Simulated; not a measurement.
## Run report: AgCl, field-gradient calculation

System: AgCl (I4/mmm, 2 atoms in the cell).
Method: DFT, PBEsol, PAW with the program's default frozen-core files, scalar-relativistic, no spin polarisation.

The structure derives from an entry of the Crystallography Open Database. It belongs to a series of runs on one base structure; here: equal xx and yy strain of +1 %, PAW files.

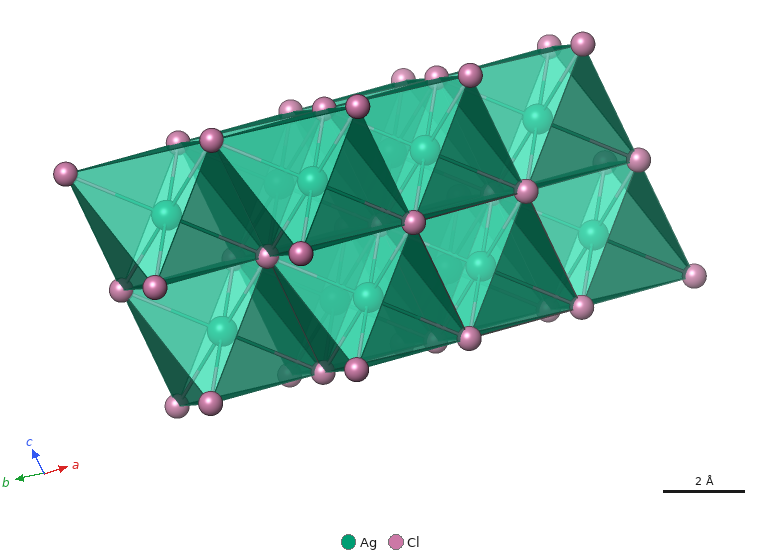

*The structure as given in the input (polyhedral view of the reduced cell, repeated 2 × 2 × 2, seen at an oblique angle; polyhedra are completed across the faces of the cell).*

### Input
```yaml
crystal:
  lattice:
    - [0.0, 2.8008815, 2.77315]
    - [2.8008815, 0.0, 2.77315]
    - [2.8008815, 2.8008815, 0.0]
  atoms:
    - { symbol: Ag, position: [0.5, 0.5, 0.5] }
    - { symbol: Cl, position: [0.0, 0.0, 0.0] }
kpoints:
  mp_grid: { grid: [9, 9, 9] }
scf:
  occupations: { method: fermi_dirac, width: 0.01 }
hamiltonian:
  xc: pbesol
  pseudopotentials: { kind: paw }
output:
  forces: true
  stress: true
  eigenvalues: true
  efg: { contact_densities: true }
  write_density: true
  write_potential: true
  elf: true
  volumetric_format: npy
```

Launched with:
```bash
dft run input.yaml --threads 1 --pin off --max-ram 3072MiB --backend cpu --events-out ev --progress --plain --runs-dir out
```

### Output
```
Ag: output.efg is read without spin–orbit coupling, which moves field gradients at and beside such atoms by some per cent and up to a factor of two; PAW files take it under magnetization.noncollinear and magnetization.spin_orbit
Engine: dft, x86_64-unknown-linux-gnu
Pseudopotentials: kind: paw
Pseudopotential: Ag, paw, valence charge 19, recommended cutoff 420 eV (normal), Ag.paw
Pseudopotential: Cl, paw, valence charge 7, recommended cutoff 420 eV (normal), Cl.paw
Functional definition: PBEsol
  exchange = pbesol_x
  correlation = pbesol_c
Crystal: 2 atoms, lattice volume = 43.510 Å³
Basis set: ecut = 420 eV, 869 PW (Γ), exchange–correlation on 54×54×54 points (8 copies of the dense FFT grid, shifted against one another)
Bands: 17, of which v1, the nominal top of the filled ones, is band 13 counted from 1 (12 counted from 0)
Symmetry: 16 space group operations
Space group: I4/mmm (ITA 139), of the structure as read, at distance tolerance 3.5e-5 Å
k-points: 75 of 729
Non-local potential: Ag, projectors of the file, l = 0: 3, l = 1: 2, l = 2: 2, l = 3: 1
Non-local potential: Cl, projectors of the file, l = 0: 2, l = 1: 2, l = 2: 2
PAW form: soft (Blöchl's): semilocal exchange-correlation on the pseudo side does not see the compensation charge
PAW frozen core: Ag, regenerated for the run's functional, and the local potential with it (the file was generated under x = pbe(κ = 0.804, μ = 0.2195149727645171), c = pbe(β = 0.06672455060314922))
PAW frozen core: Cl, regenerated for the run's functional, and the local potential with it (the file was generated under x = pbe(κ = 0.804, μ = 0.2195149727645171), c = pbe(β = 0.06672455060314922))
PAW one-centre angular grid: Ag, 590 points (default); XC on 64 Gauss nodes
PAW one-centre angular grid: Cl, 110 points (default); XC on 64 Gauss nodes
Initial density: superposition of atomic densities (neutral atoms: chi_scale 0, normalization atom), corrected by the library's trained network
Initial wavefunctions: pseudopotential atomic-orbital guess
Functional: x = pbesol(κ = 0.804, μ = 0.12345679012345678), c = pbesol(β = 0.046)
SCF iter   1: F=—  HF=-8583.776755 eV  |F-HF|=—  |Δ(HF+E_count)|=         —  Δρ=7.21e-3  dr2=2.52e-2  ethr=1.77e-3  ⟨swp⟩=5.1  Hψ=6173  notcnv=0
preconditioner: auto → none  [insulator: Δε(μ)=0.663 eV  Ē_g=10.660 eV  σ=0.010 eV  W_gap=1.00  n_scr=14 (ndim 8)  ℏωp=23.9 eV  f_vac=0.034  D(μ)=0.00/eV (n_scr^D=0)  ε∞_Penn≈6.0]
SCF iter   2: F=—  HF=-8583.769446 eV  |F-HF|=—  |Δ(HF+E_count)|=   7.31e-3  Δρ=2.10e-3  dr2=8.71e-4  ethr=9.69e-5  ⟨swp⟩=2.1  Hψ=2754  notcnv=0
SCF iter   3: F=—  HF=-8583.769203 eV  |F-HF|=—  |Δ(HF+E_count)|=   2.43e-4  Δρ=7.81e-4  dr2=1.61e-4  ethr=3.35e-6  ⟨swp⟩=2.0  Hψ=2476  notcnv=0
SCF iter   4: F=—  HF=-8583.769182 eV  |F-HF|=—  |Δ(HF+E_count)|=   2.09e-5  Δρ=3.53e-4  dr2=3.66e-5  ethr=6.20e-7  ⟨swp⟩=2.0  Hψ=1723  notcnv=0
SCF iter   5: F=—  HF=-8583.769175 eV  |F-HF|=—  |Δ(HF+E_count)|=   7.14e-6  Δρ=3.21e-5  dr2=3.27e-7  ethr=1.41e-7  ⟨swp⟩=2.8  Hψ=2129  notcnv=0
SCF iter   6: F=-8583.769175 eV  HF=-8583.769175 eV  |F-HF|=2.26e-9  |Δ(HF+E_count)|=   5.45e-8  Δρ=4.62e-6  dr2=6.75e-9  ethr=3.85e-10  ⟨swp⟩=9.0  Hψ=8611  notcnv=0
SCF 1 converged in 6 iterations: F = -8583.769175 eV  dr2 = 6.75e-9
  greatest PAW one-centre occupation: 1.001 electrons in one spin orbital (limit 2), on the Ag atom at site 0 (counted from 0), in its partial waves of l = 0
```

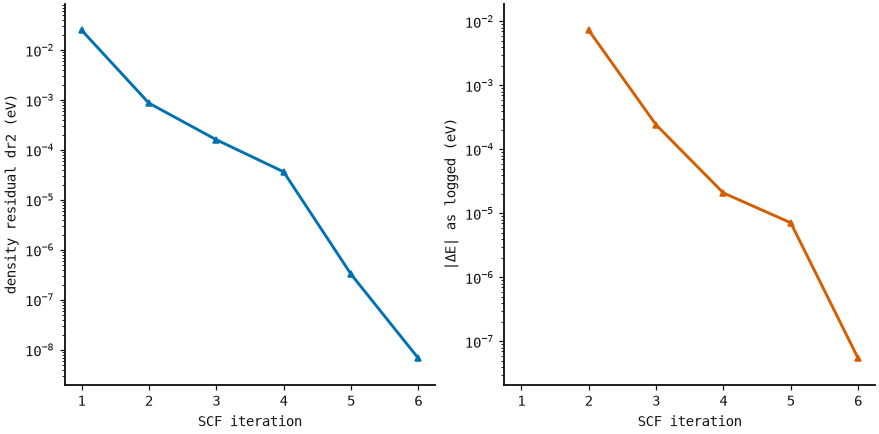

*Convergence of the self-consistent field: density residual dr2 and size of the energy change against the SCF iteration.*

The residual falls at every step.

```
SCF converged after 6 iterations
Free energy (F): -8583.769175 eV
Harris-Foulkes:  -8583.769175 eV  (|F-HF|=2.26e-9)
Internal energy: -8583.769175 eV  (E = F + TS)
E sigma→0 (E₀):  -8583.769175 eV
Fermi energy:    8.035489 eV
--- Per-component energies (eV) ---
  E_band       = -368.155569
  E_kinetic    = 687.660197
  E_local      = -3240.430870  (includes V_loc(G=0)·N_el)
  E_nonlocal   = 115.742518
  E_hartree    = 1417.408211
  E_xc         = -286.787551
  E_vxc        = -351.920161  (∫ρ·V_xc dr)
  E_paw        = -4479.945711  (= ΣΔE_a)
  E_vpaw       = -414.029556  (= ΣTr[D̂ρ^β])
  E_aug_tail   = 0.000390  (compensation charges beyond the density's cutoff)
  E_ewald      = -2797.817530
  E_core_change = 0.401171  (= ΣΔE_core)
  E_smearing   = -0.000000  (= −TS)
  E_closure    = -0.000000  (closes the sum)
  Σ components = -8583.769175   (vs F -8583.769175, Δ=0.00e0)
--- Forces (eV/Å), atoms counted from 1 ---
  atom   1  Ag     0.00000000     0.00000000    -0.00000000
  atom   2  Cl    -0.00000000     0.00000000     0.00000000
  max |Σ_I F_I| component: 9.94e-29 eV/Å
--- Stress (GPa, compression-positive) ---
       -3.451090       0.000000       0.000000
        0.000000      -3.451090       0.000000
        0.000000       0.000000      -3.369620
  P = ⅓ Tr σ = -3.4239 GPa (-34.239 kbar)
--- PAW observables at the nuclei: V_zz in 10²¹ V/m², potentials from the cell's mean, atoms counted from 1 ---
  atom   1  Ag V_zz =    -0.457090   η = 0.0000   by run symmetry: allowed
            electrostatic potential = -7475.075843 V   contact ρ = 946928.417899 e/Å³
  atom   2  Cl V_zz =    +0.517101   η = 0.0000   by run symmetry: allowed
            electrostatic potential = -1777.114740 V   contact ρ = 24020.446349 e/Å³
--- Band table (eV; the first three rows and the last of 75) ---
  k-point 0: bands = ["-81.9298", "-45.4874", "-45.4868", "-45.4868", "-7.3471", "5.2588", "5.2588", "5.2828", "5.3020", "5.3054", "5.3912", "5.4260", "5.4260", "8.4022", "18.2381", "18.2381", "18.2666"]
  k-point 1: bands = ["-81.9298", "-45.4876", "-45.4870", "-45.4868", "-7.3005", "4.6805", "4.7130", "4.7258", "5.3040", "5.3156", "5.5345", "6.0535", "6.0550", "8.9929", "17.1169", "17.9921", "18.0547"]
  k-point 2: bands = ["-81.9298", "-45.4882", "-45.4872", "-45.4870", "-7.1784", "3.7727", "4.1774", "4.2035", "5.4087", "5.4153", "5.6560", "6.7172", "6.7383", "10.1442", "15.6142", "16.8945", "17.0074"]
  k-point 74: bands = ["-81.9297", "-45.4898", "-45.4880", "-45.4878", "-6.8882", "3.4445", "4.2663", "4.4156", "5.1549", "5.7290", "5.7640", "5.8484", "5.8924", "10.1978", "15.3269", "16.0044", "18.4013"]
```

### File rho_z.tsv
```
# z_ang	rho[e/angstrom^3]
# format = dft-planar-average/11
# lattice	0.000000000	2.800881500	2.773150000
# lattice	2.800881500	0.000000000	2.773150000
# lattice	2.800881500	2.800881500	0.000000000
# sites	2
# site	47	2.800881500	2.800881500	2.773150000
# site	17	0.000000000	0.000000000	0.000000000
0.000000	3.657517e-1
0.146705	3.677520e-1
0.293411	3.690504e-1
0.440116	3.601794e-1
0.586821	3.372665e-1
0.733527	3.083846e-1
0.880232	2.931427e-1
1.026937	3.189388e-1
1.173643	4.107230e-1
1.320348	5.778590e-1
1.467054	8.063796e-1
1.613759	1.057495e0
1.760464	1.274979e0
1.907170	1.402015e0
2.053875	1.402015e0
2.200580	1.274979e0
2.347286	1.057495e0
2.493991	8.063796e-1
2.640696	5.778590e-1
2.787402	4.107230e-1
2.934107	3.189388e-1
3.080812	2.931427e-1
3.227518	3.083846e-1
3.374223	3.372665e-1
3.520929	3.601794e-1
3.667634	3.690504e-1
3.814339	3.677520e-1
```

### File v_z.tsv
```
# z_ang	v_es[eV]	v_tot[eV]
# format = dft-planar-average/11
# xc	pbesol
# density_cutoff_ev	1680
# datasets	Ag=:simpson_from_first_knot:soft:shift=-955930	Cl=:simpson_from_first_knot:soft:shift=-342430
# lattice	0.000000000	2.800881500	2.773150000
# lattice	2.800881500	0.000000000	2.773150000
# lattice	2.800881500	2.800881500	0.000000000
# sites	2
# site	47	2.800881500	2.800881500	2.773150000
# site	17	0.000000000	0.000000000	0.000000000
0.000000	4.137302e0	-6.159989e0
0.146705	4.310230e0	-5.942957e0
0.293411	4.807978e0	-5.320717e0
0.440116	5.571829e0	-4.382751e0
0.586821	6.509005e0	-3.274698e0
0.733527	7.398786e0	-2.269685e0
0.880232	7.910397e0	-1.730287e0
1.026937	7.852383e0	-1.854041e0
1.173643	7.286158e0	-2.565136e0
1.320348	6.480320e0	-3.568798e0
1.467054	5.640536e0	-4.627935e0
1.613759	4.895835e0	-5.580727e0
1.760464	4.347526e0	-6.293265e0
1.907170	4.058028e0	-6.673861e0
2.053875	4.058028e0	-6.673861e0
2.200580	4.347526e0	-6.293265e0
2.347286	4.895835e0	-5.580727e0
2.493991	5.640536e0	-4.627935e0
2.640696	6.480320e0	-3.568798e0
2.787402	7.286158e0	-2.565136e0
2.934107	7.852383e0	-1.854041e0
3.080812	7.910397e0	-1.730287e0
3.227518	7.398786e0	-2.269685e0
3.374223	6.509005e0	-3.274698e0
3.520929	5.571829e0	-4.382751e0
3.667634	4.807978e0	-5.320717e0
3.814339	4.310230e0	-5.942957e0
```

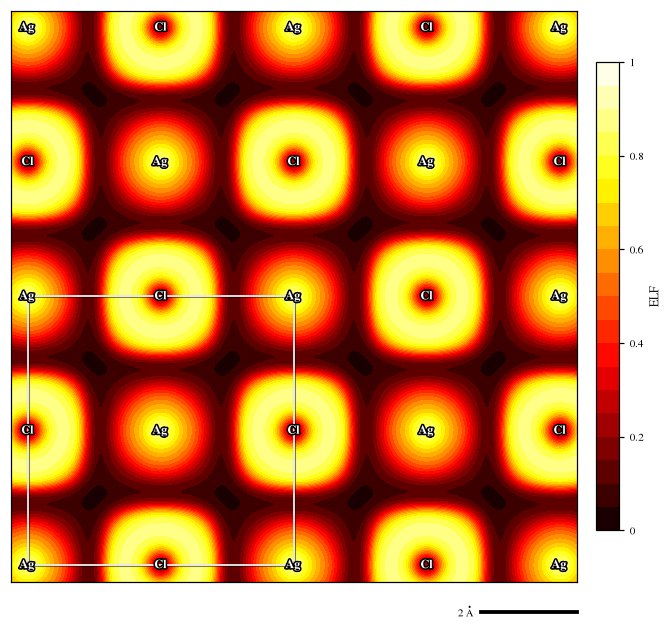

*ELF on the (11̄0) plane of the conventional cell.*

The strong features right at Ag lie inside the PAW spheres (semicore, d or f shells) and say nothing about bonding. In a PAW calculation such maps are meaningful between the atoms, not at the nuclei.

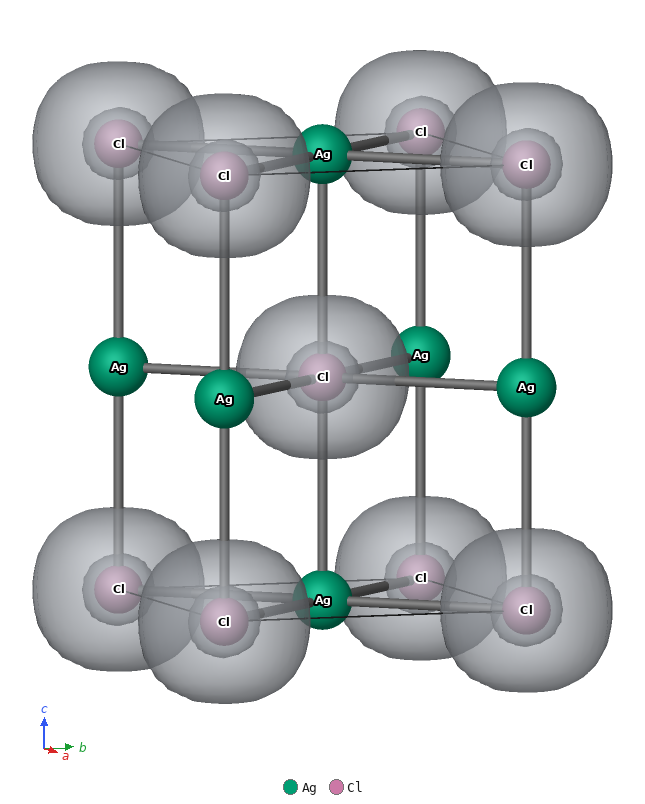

*Isosurface of the electron localisation function at 0.75 (grey), seen slightly off an axis. Core shells and regions of very low density are left out. Sticks mark near contacts. The outline is the cell set on symmetry axes.*

Profiles from the grid: Ag–Cl (2.77 Å): the ELF peaks at about 0.85 in the valence shell of Cl, 0.7 Å from its nucleus, and drops to about 0.10 between the two atoms, which marks a largely ionic contact.

### Key numbers

```json
{"quantity": "outcome", "value": "converged"}
{"quantity": "space group (tolerance 0.01 Å)", "value": "I4/mmm (139)"}
{"quantity": "electrons treated", "value": "26"}
{"quantity": "free energy", "value": "−8583.7692 eV"}
{"quantity": "Fermi energy", "value": "8.035 eV"}
{"quantity": "gap on the k-point mesh", "value": "0.76 eV"}
{"quantity": "pressure", "value": "−3.42 GPa"}
{"quantity": "field gradient V_zz (10²¹ V/m²)", "value": "Ag −0.46, Cl 0.52"}
{"quantity": "largest force (length of the vector)", "value": "under 0.001 eV/Å"}
{"quantity": "hardware", "value": "1 thread of Intel Xeon (Granite Rapids), 64 GiB of memory available, shared host"}
{"quantity": "wall time", "value": "2.7 s"}
{"quantity": "peak memory", "value": "0.45 GiB"}
```

The program warns: the field gradients leave out spin–orbit coupling.
